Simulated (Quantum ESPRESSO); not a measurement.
# LiBr (Fm-3m): phonons by level of theory, part 2 of 4

How much do the vibrations of LiBr (Fm-3m) move from one level of theory to another?

Quantum ESPRESSO 7.5; DFT LDA, scalar-relativistic, plane waves, PseudoDojo norm-conserving pseudopotentials.

So far. Step 2 (A first look): A gap of 4.6 eV opens on this mesh, so the crystal is taken as an insulator; the start stands at -2.8 GPa. Step 4 (Self-consistent run for the response): The cell stands at -0.01 GPa, close enough for phonons.

### Step 5. Zone-centre response

At q = 0 one unit cell holds all displacements; symmetry groups them into irreducible representations that are solved one by one. The response to a field gives ε∞ and the Born charges, which polar modes need.

The input, ph.in:

```
phonons
&INPUTPH
  prefix = 'x'
  outdir = './tmp'
  fildyn = 'g.dyn'
  tr2_ph = 1.0d-18
  epsil  = .true.
/
0.000000000000 0.000000000000 0.000000000000
```

Run with:

```sh
$ OMP_NUM_THREADS=1 mpirun -n 4 ph.x -nk 4 -in ph.in > ph.out
```

The log of the run:

```text
[banners, grids, parts of the stress and lines that vanish by symmetry left out]
[banner, memory and clock lines left out]
Program PHONON v.7.5

     ./tmp/x.save/

     IMPORTANT: XC functional enforced from input :
     Exchange-correlation= PW
                           (   1   4   0   0   0   0   0)
     Any further DFT definition will be discarded
     Please, verify this is what you really want

     G-vector sticks info

     Reading collected, re-writing distributed wavefunctions in ./tmp/

     Number and degeneracy of irreps per q-point
       N         xq(1)         xq(2)         xq(3)   N irreps
       1   0.000000000   0.000000000   0.000000000       2
        3   3

     Calculation of q =    0.0000000   0.0000000   0.0000000

     phonons

     bravais-lattice index     =            0
     lattice parameter (alat)  =       7.0955  a.u.
     unit-cell volume          =     252.6052 (a.u.)^3
     number of atoms/cell      =            2
     number of atomic types    =            2
     kinetic-energy cut-off    =      74.0000  Ry
     charge density cut-off    =     296.0000  Ry
     convergence threshold     =      1.0E-18
     beta                      =       0.7000
     number of iterations used =            4
     Exchange-correlation= PW
                           (   1   4   0   0   0   0   0)

     celldm(1)=    7.09555  celldm(2)=    0.00000  celldm(3)=    0.00000
     celldm(4)=    0.00000  celldm(5)=    0.00000  celldm(6)=    0.00000

     crystal axes: (cart. coord. in units of alat)
               a(1) = (  0.0000  0.7071  0.7071 )
               a(2) = (  0.7071  0.0000  0.7071 )
               a(3) = (  0.7071  0.7071  0.0000 )

     reciprocal axes: (cart. coord. in units 2 pi/alat)
               b(1) = ( -0.7071  0.7071  0.7071 )
               b(2) = (  0.7071 -0.7071  0.7071 )
               b(3) = (  0.7071  0.7071 -0.7071 )

     Atoms inside the unit cell:

     Cartesian axes

     site n.  atom      mass           positions (alat units)
        1  Li      6.9400   tau(    1) = (    0.00000    0.00000    0.00000  )
        2  Br     79.9040   tau(    2) = (    0.70711    0.70711    0.70711  )

     Computing dynamical matrix for
                    q = (   0.0000000   0.0000000   0.0000000 )

     49 Sym.Ops. (with q -> -q+G )

     G cutoff =  377.4883  (  21595 G-vectors)     FFT grid: ( 40, 40, 40)
     number of k points=    16
                       cart. coord. in units 2pi/alat
        k(    1) = (   0.0000000   0.0000000   0.0000000), wk =   0.0092593
        k(    2) = (   0.1178511   0.1178511  -0.1178511), wk =   0.0740741
        k(    3) = (   0.2357023   0.2357023  -0.2357023), wk =   0.0740741
        [... further k-points left out ...]

     PseudoPot. # 1 for Li read from file:
     ./pseudo/Li.upf
     Pseudo is Norm-conserving, Zval =  3.0
     Using radial grid of 1944 points,  4 beta functions with:
                l(1) =   0
                l(2) =   0
                l(3) =   1
                l(4) =   1

     PseudoPot. # 2 for Br read from file:
     ./pseudo/Br.upf
     Pseudo is Norm-conserving + core correction, Zval =  7.0
     Using radial grid of 1084 points,  6 beta functions with:
                l(1) =   0
                l(2) =   0
                l(3) =   1
                l(4) =   1
                l(5) =   2
                l(6) =   2

     Mode symmetry, O_h (m-3m)  point group:

     Electric field:
     Dielectric constant
     Born effective charges as d Force / d E

     Atomic displacements:
     There are    2 irreducible representations

     Representation     1      3 modes -  To be done

     Representation     2      3 modes -  To be done

     Alpha used in Ewald sum =   2.8000

     Electric Fields Calculation

      iter #   1   av.it.:   6.2
      thresh= 1.000E-02 alpha_mix =  0.700 |ddv_scf|^2 =  1.719E-07

      iter #   2   av.it.:  10.6
      thresh= 4.147E-05 alpha_mix =  0.700 |ddv_scf|^2 =  1.158E-08

      iter #   3   av.it.:  10.6
      thresh= 1.076E-05 alpha_mix =  0.700 |ddv_scf|^2 =  6.670E-11

      iter #   4   av.it.:  11.0
      thresh= 8.167E-07 alpha_mix =  0.700 |ddv_scf|^2 =  6.172E-13

      iter #   5   av.it.:  10.7
      thresh= 7.856E-08 alpha_mix =  0.700 |ddv_scf|^2 =  2.707E-15

      iter #   6   av.it.:  11.2
      thresh= 5.203E-09 alpha_mix =  0.700 |ddv_scf|^2 =  1.943E-17

      iter #   7   av.it.:  11.4
      thresh= 4.408E-10 alpha_mix =  0.700 |ddv_scf|^2 =  4.838E-20

     End of electric fields calculation

          Dielectric constant in cartesian axis

          (       3.731972232       0.000000000      -0.000000000 )
          (      -0.000000000       3.731972232      -0.000000000 )
          (      -0.000000000      -0.000000000       3.731972232 )

          Effective charges (d Force / dE) in cartesian axis without acoustic sum rule applied (asr)

           atom    1  Li    Mean Z*:        1.21438
      Ex  (        1.21438       -0.00000        0.00000 )
      Ey  (       -0.00000        1.21438       -0.00000 )
      Ez  (        0.00000       -0.00000        1.21438 )
           atom    2  Br    Mean Z*:       -1.23061
      Ex  (       -1.23061       -0.00000       -0.00000 )
      Ey  (       -0.00000       -1.23061       -0.00000 )
      Ez  (       -0.00000       -0.00000       -1.23061 )

          Effective charges Sum: Mean:       -0.01623
             -0.01623       -0.00000       -0.00000
             -0.00000       -0.01623       -0.00000
             -0.00000       -0.00000       -0.01623

          Effective charges (d Force / dE) in cartesian axis with asr applied:
           atom    1  Li    Mean Z*:        1.22249
      E*x (        1.22249       -0.00000        0.00000 )
      E*y (       -0.00000        1.22249        0.00000 )
      E*z (        0.00000        0.00000        1.22249 )
           atom    2  Br    Mean Z*:       -1.22249
      E*x (       -1.22249        0.00000       -0.00000 )
      E*y (        0.00000       -1.22249       -0.00000 )
      E*z (       -0.00000       -0.00000       -1.22249 )

     Representation #   1 modes #   1   2   3

     Self-consistent Calculation

      iter #   1   av.it.:   6.4
      thresh= 1.000E-02 alpha_mix =  0.700 |ddv_scf|^2 =  1.390E-07

      iter #   2   av.it.:  11.4
      thresh= 3.728E-05 alpha_mix =  0.700 |ddv_scf|^2 =  7.130E-09

      iter #   3   av.it.:  11.3
      thresh= 8.444E-06 alpha_mix =  0.700 |ddv_scf|^2 =  1.801E-10

      iter #   4   av.it.:  11.1
      thresh= 1.342E-06 alpha_mix =  0.700 |ddv_scf|^2 =  2.827E-13

      iter #   5   av.it.:  11.5
      thresh= 5.317E-08 alpha_mix =  0.700 |ddv_scf|^2 =  1.495E-15

      iter #   6   av.it.:  11.1
      thresh= 3.867E-09 alpha_mix =  0.700 |ddv_scf|^2 =  1.870E-17

      iter #   7   av.it.:  11.5
      thresh= 4.324E-10 alpha_mix =  0.700 |ddv_scf|^2 =  5.602E-20

     End of self-consistent calculation

     Convergence has been achieved

     Representation #   2 modes #   4   5   6

     Self-consistent Calculation

      iter #   1   av.it.:   5.7
      thresh= 1.000E-02 alpha_mix =  0.700 |ddv_scf|^2 =  8.640E-08

      iter #   2   av.it.:  11.3
      thresh= 2.939E-05 alpha_mix =  0.700 |ddv_scf|^2 =  2.502E-09

      iter #   3   av.it.:  11.9
      thresh= 5.002E-06 alpha_mix =  0.700 |ddv_scf|^2 =  1.418E-10

      iter #   4   av.it.:  11.7
      thresh= 1.191E-06 alpha_mix =  0.700 |ddv_scf|^2 =  1.007E-12

      iter #   5   av.it.:  11.9
      thresh= 1.004E-07 alpha_mix =  0.700 |ddv_scf|^2 =  4.416E-15

      iter #   6   av.it.:  11.4
      thresh= 6.645E-09 alpha_mix =  0.700 |ddv_scf|^2 =  8.047E-18

      iter #   7   av.it.:  11.6
      thresh= 2.837E-10 alpha_mix =  0.700 |ddv_scf|^2 =  1.236E-19

     End of self-consistent calculation

     Convergence has been achieved

     Number of q in the star =    1
     List of q in the star:
          1   0.000000000   0.000000000   0.000000000

          Dielectric constant in cartesian axis

          (       3.731972232       0.000000000      -0.000000000 )
          (      -0.000000000       3.731972232      -0.000000000 )
          (      -0.000000000      -0.000000000       3.731972232 )

          Effective charges (d Force / dE) in cartesian axis without acoustic sum rule applied (asr)

           atom    1  Li    Mean Z*:        1.21438
      Ex  (        1.21438       -0.00000        0.00000 )
      Ey  (       -0.00000        1.21438       -0.00000 )
      Ez  (        0.00000       -0.00000        1.21438 )
           atom    2  Br    Mean Z*:       -1.23061
      Ex  (       -1.23061       -0.00000       -0.00000 )
      Ey  (       -0.00000       -1.23061       -0.00000 )
      Ez  (       -0.00000       -0.00000       -1.23061 )

          Effective charges Sum: Mean:       -0.01623
             -0.01623       -0.00000       -0.00000
             -0.00000       -0.01623       -0.00000
             -0.00000       -0.00000       -0.01623

          Effective charges (d Force / dE) in cartesian axis with asr applied:
           atom    1  Li    Mean Z*:        1.22249
      E*x (        1.22249       -0.00000        0.00000 )
      E*y (       -0.00000        1.22249        0.00000 )
      E*z (        0.00000        0.00000        1.22249 )
           atom    2  Br    Mean Z*:       -1.22249
      E*x (       -1.22249        0.00000       -0.00000 )
      E*y (        0.00000       -1.22249       -0.00000 )
      E*z (       -0.00000       -0.00000       -1.22249 )

     Diagonalizing the dynamical matrix

     q = (    0.000000000   0.000000000   0.000000000 )

 **************************************************************************
     freq (    1) =       0.016747 [THz] =       0.558618 [cm-1]
     freq (    2) =       0.016747 [THz] =       0.558618 [cm-1]
     freq (    3) =       0.016747 [THz] =       0.558618 [cm-1]
     freq (    4) =       5.874455 [THz] =     195.950738 [cm-1]
     freq (    5) =       5.874455 [THz] =     195.950738 [cm-1]
     freq (    6) =       5.874455 [THz] =     195.950738 [cm-1]
 **************************************************************************

     Mode symmetry, O_h (m-3m)  point group:

     freq (   1-   3) =          0.6  [cm-1]   --> T_1u G_15  G_4- I
     freq (   4-   6) =        196.0  [cm-1]   --> T_1u G_15  G_4- I
```

Wall time 69 s (4 MPI ranks of Intel Xeon at 2.50GHz (Skylake/Cascade Lake), shared host).

Read from the output:

- miss of the charge sum rule: 0.01623 e
- largest acoustic frequency at the zone centre before the sum rule: 0.56 cm⁻¹
- highest optical zone-centre mode (no LO-TO term): 195.9 cm⁻¹
- lowest optical zone-centre mode: 195.9 cm⁻¹
- mean high-frequency dielectric constant: 3.732
- largest Born charge in size (third of the trace): 1.231 e

Born charge (rows field, columns displacement), before the sum rule (e), principal values of the symmetric part by kind of site:

| atom | atoms with these values | low | middle | high | mean |
| --- | --- | --- | --- | --- | --- |
| Li1 | 1 | 1.21 | 1.21 | 1.21 | 1.21 |
| Br2 | 1 | -1.23 | -1.23 | -1.23 | -1.23 |

In full for Br2:

```
-1.23  0.00  0.00
 0.00 -1.23  0.00
 0.00  0.00 -1.23
```

High-frequency dielectric tensor:

```
3.73 0.00 0.00
0.00 3.73 0.00
0.00 0.00 3.73
```

The acoustic modes at Γ come out as far as 0.6 cm⁻¹ from zero, where they should vanish, a small numerical error; the Born charges miss their sum rule by 0.016 e, which is good.

### Step 6. Modes with the sum rule

A rigid shift of the crystal must cost nothing, but grids and finite bases break this; the acoustic sum rule is imposed before the matrix is diagonalised again. With Born charges the intensities follow, and the static dielectric tensor.

The input, dynmat.in:

```
&INPUT
  fildyn = 'g.dyn'
  asr    = 'simple'
  fileig = 'dynmat.eig'
  lperm  = .true.
/
```

Run with:

```sh
$ dynmat.x -in dynmat.in > dynmat.out
```

The log of the run:

```text
[banner, memory and clock lines left out]
Program DYNMAT v.7.5

     Reading Dynamical Matrix from file g.dyn
     ...Force constants read
     ...epsilon and Z* read
     A direction for q was not specified:TO-LO splitting will be absent

     Polarizability (A^3 units)
     multiply by 0.523380 for Clausius-Mossotti correction
         8.137897   -0.000000   -0.000000
         0.000000    8.137897   -0.000000
        -0.000000   -0.000000    8.137897

     IR activities are in (D/A)^2/amu units

# mode   [cm-1]    [THz]      IR
    1     -0.00   -0.0000    0.0000
    2     -0.00   -0.0000    0.0000
    3      0.00    0.0000    0.0000
    4    195.94    5.8741    5.3997
    5    195.94    5.8741    5.3997
    6    195.94    5.8741    5.3997

Electronic dielectric permittivity tensor (relative, adimensional)
         3.731972   -0.000000   -0.000000
         0.000000    3.731972   -0.000000
        -0.000000   -0.000000    3.731972

 ... with zone-center polar mode contributions
        11.745653    0.000000    0.000000
         0.000000   11.745653   -0.000000
         0.000000   -0.000000   11.745653
```

Wall time 0.75 s (1 thread).

Numbers from this step:

| Item | Value |
| --- | --- |
| mean static dielectric constant | 11.75 |

Unit eigenvectors of the mass-weighted matrix after the sum rule; no LO-TO term. Modes at Γ, with each element's share of the kinetic energy:

```csv
mode,frequency (cm⁻¹),symmetry,Li %,Br %
1,0.0,acoustic,8,92
2,0.0,acoustic,8,92
3,0.0,acoustic,8,92
4,195.9,T1u,92,8
5,195.9,T1u,92,8
6,195.9,T1u,92,8
```

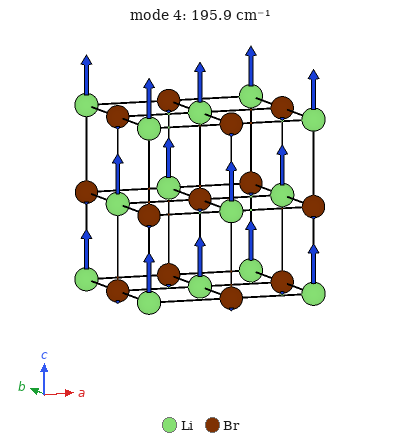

Displacement patterns of mode 4 at Γ; arrows are exaggerated. Some periodic images of atoms are drawn too.

Degenerate modes summed, no LO-TO term. Infrared lines, with heights relative to the strongest:

```
position (cm⁻¹)  lines merged  label  IR intensity, relative
            196             3    T1u                     100
```

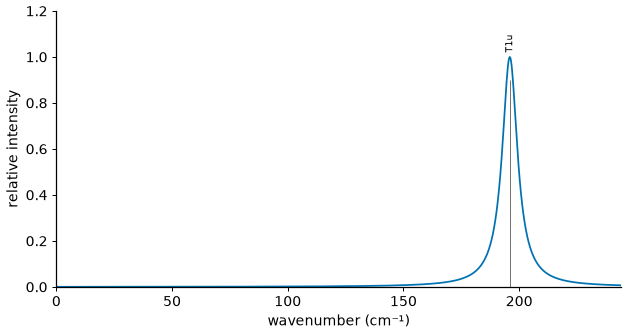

The infrared spectrum, broadened with Lorentzians of width 8 cm⁻¹; bars mark the lines.

Static dielectric tensor (ions relaxed, fixed cell):

```
11.75  0.00  0.00
 0.00 11.75  0.00
 0.00  0.00 11.75
```

The rule moves no optical mode by more than 0.1 cm⁻¹.

### Step 7. Modes along a direction of q (1 0 0)

A longitudinal polar mode sets up a macroscopic field that stiffens it; the term hangs on the direction from which q goes to zero.

The input, dynmat.in:

```
&INPUT
  fildyn = 'g.dyn'
  asr    = 'simple'
  fileig = 'dynmat.eig'
  q(1)   = 1.0
  q(2)   = 0.0
  q(3)   = 0.0
/
```

Run with:

```sh
$ dynmat.x -in dynmat.in > dynmat.out
```

The log of the run:

```text
[banner, memory and clock lines left out]
Program DYNMAT v.7.5

     Reading Dynamical Matrix from file g.dyn
     ...Force constants read
     ...epsilon and Z* read

     Polarizability (A^3 units)
     multiply by 0.523380 for Clausius-Mossotti correction
         8.137897   -0.000000   -0.000000
         0.000000    8.137897   -0.000000
        -0.000000   -0.000000    8.137897

     IR activities are in (D/A)^2/amu units

# mode   [cm-1]    [THz]      IR
    1     -0.00   -0.0000    0.0000
    2      0.00    0.0000    0.0000
    3      0.00    0.0000    0.0000
    4    195.94    5.8741    5.3997
    5    195.94    5.8741    5.3997
    6    347.61   10.4211    5.3997
```

The job ended after 0.73 s (1 thread).

This step gave:

```
highest mode moved by the LO-TO term : 347.6 cm⁻¹
```

Zone-centre frequencies as printed; negative means imaginary. Modes:

```csv
mode,frequency (cm⁻¹)
1,0
2,0
3,0
4,195.9
5,195.9
6,347.6
```

The field moves one mode, from 196 to 348 cm⁻¹; the others stay.

### Step 8. Relaxation, PBE, PseudoDojo NC

Each level has its own equilibrium cell, and frequencies belong to that cell.

The potential files change with the level, under the same file names as before.

This step: DFT PBE, scalar-relativistic, plane waves, PseudoDojo norm-conserving pseudopotentials (Quantum ESPRESSO 7.5).

The input, relax.in:

```
&CONTROL
  calculation   = 'vc-relax'
  prefix        = 'x'
  outdir        = './tmp'
  pseudo_dir    = './pseudo'
  tprnfor       = .true.
  tstress       = .true.
  forc_conv_thr = 2.0d-05
  etot_conv_thr = 1.0d-07
  nstep         = 40
/
&SYSTEM
  ibrav       = 0
  nat         = 2
  ntyp        = 2
  ecutwfc     = 89
  occupations = 'fixed'
  nbnd        = 7
/
&ELECTRONS
  conv_thr         = 1.0d-11
  mixing_beta      = 0.7
  electron_maxstep = 100
/
&IONS
/
&CELL
  press_conv_thr = 0.2
/
ATOMIC_SPECIES
 Li      6.9400  Li.upf
 Br     79.9040  Br.upf
CELL_PARAMETERS angstrom
     0.000000000    2.655045218    2.655045218
     2.655045218    0.000000000    2.655045218
     2.655045218    2.655045218    0.000000000
ATOMIC_POSITIONS crystal
 Li     0.000000000   0.000000000   0.000000000
 Br     0.500000000   0.500000000   0.500000000
K_POINTS automatic
 6 6 6 0 0 0
```

Run with:

```sh
$ OMP_NUM_THREADS=1 mpirun -n 4 pw.x -nk 4 -in relax.in > relax.out
```

The log of the run:

```text
[banners, grids, parts of the stress and lines that vanish by symmetry left out]
[banner, memory and clock lines left out]
Program PWSCF v.7.5

[...]
kinetic-energy cutoff     =      89.0000  Ry
     charge density cutoff     =     356.0000  Ry
     scf convergence threshold =      1.0E-11
[...]
energy convergence thresh.=      1.0E-07
     force convergence thresh. =      2.0E-05
     press convergence thresh. =      2.0E-01
     Exchange-correlation= PBE
                           (   1   4   3   4   0   0   0)
[...]
48 Sym. Ops., with inversion, found
[...]
number of k points=    16
[...]
End of self-consistent calculation
[...]
highest occupied, lowest unoccupied level (ev):     2.9984    8.4402
!    total energy              =     -46.09905028 Ry
[...]
convergence has been achieved in   8 iterations
[...]
kinetic-energy cutoff     =      89.0000  Ry
     charge density cutoff     =     356.0000  Ry
     scf convergence threshold =      1.0E-13
[...]
press convergence thresh. =      2.0E-01
     Exchange-correlation= PBE
                           (   1   4   3   4   0   0   0)
[...]
48 Sym. Ops., with inversion, found
[...]
number of k points=    16
[...]
End of self-consistent calculation
[...]
highest occupied, lowest unoccupied level (ev):     1.9713    6.8870
!    total energy              =     -46.10239029 Ry
[...]
convergence has been achieved in  11 iterations
[...]
atom    1 type  1   force =     0.00000000   -0.00000000   -0.00000000
     atom    2 type  2   force =    -0.00000000    0.00000000    0.00000000
     Total force =     0.000000     Total SCF correction =     0.000000
[...]
total   stress  (Ry/bohr**3)                   (kbar)     P=       -0.01
[...]
XML data file, charge density, pseudopotentials, collected wavefunctions
```

Run time: 50 s. Hardware: 4 MPI ranks.

The steps of the relaxation:

```csv
step,energy less that of the first step (eV),largest force (eV/Å),pressure (GPa),volume (Å³)
1,0.0000,0.0000,3.65,37.43
2,-0.0143,0.0000,2.92,38.13
3,-0.0267,0.0000,2.18,38.91
4,-0.0392,0.0000,1.19,40.10
5,-0.0453,0.0000,0.12,41.64
6,-0.0454,0.0000,0.01,41.82
7,-0.0454,0.0000,0.00,41.84
8,-0.0454,0.0000,0.00,41.84
```

```
conventional cell, symmetrised  before  after   change
                         a (Å)   5.310  5.511   +3.8 %
                         b (Å)   5.310  5.511   +3.8 %
                         c (Å)   5.310  5.511   +3.8 %
              volume (Å³/atom)   18.72  20.92  +11.8 %
```

The relaxed structure:

```
Li Br
1.0
     0.00000    2.75531    2.75531
     2.75531    0.00000    2.75531
     2.75531    2.75531    0.00000
Li Br
1 1
Direct
  0.00000 0.00000 0.00000
  0.50000 0.50000 0.50000
```

This step gave:

- volume per atom: 20.92 Å³
- pressure: -0.001 GPa
- gap on the k-mesh: 4.916 eV

The volume changes by +11.8 % from the cell with which this run began.

(Part 2 of 4 ends here.)

[Host names and launcher messages were left out of these logs when they were recorded.]

[Logs are printed without paths, hosts, clocks, repeated set-up lines and the standing remarks that a program may print on its own settings, such as how far it seeks lower states.]

[Hosts, paths, dates, database ids (printed as entryN), source tags and the programs' standing remarks are cut or masked in the printed files.]
